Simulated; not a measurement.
# The band structure of CsCl

CsCl, cubic, space group Pm3̄m (No. 221), a = 4.123 Å. The plot shows bands calculated with the PBEsol functional and spin–orbit coupling (a plane-wave cutoff of 420 eV and 6 × 6 × 6 k-points). Dots are the computed points. Zero is the top of the valence band.

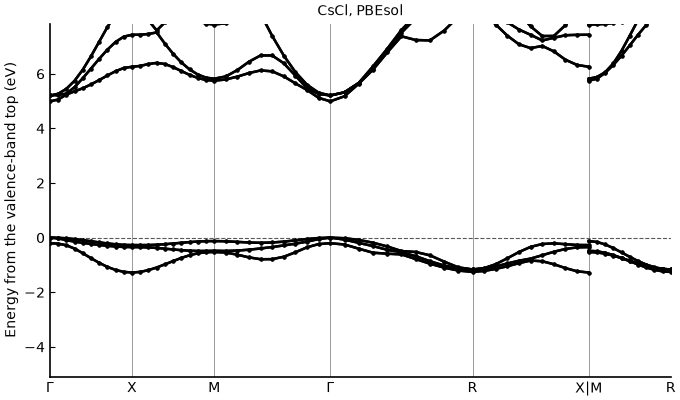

Both band edges lie at Γ on this path. The smallest gap on the path, 4.99 eV, is a vertical one to within 0.01 eV. The uppermost set of filled bands, three in number, spans 1.3 eV on these lines. PBEsol as a rule gives too small a gap, so the measured one is probably larger.

| point | highest filled (eV) | lowest empty (eV) | difference (eV) |
| --- | --- | --- | --- |
| Γ | 0.00 | 4.99 | 4.99 |
| X | −0.27 | 6.26 | 6.53 |
| M | −0.12 | 5.75 | 5.87 |
| R | −1.17 | 8.35 | 9.52 |

Some of these levels lie outside the frame of the plot.

Cost of the run (SCF, optical response and bands, PBEsol, spin-orbit, CsCl, 2 atoms, k-mesh 6×6×6, cutoff 420 eV, dense mesh 8×8×8): 35 s of wall time on 4 threads of Arm Neoverse V2, shared host.
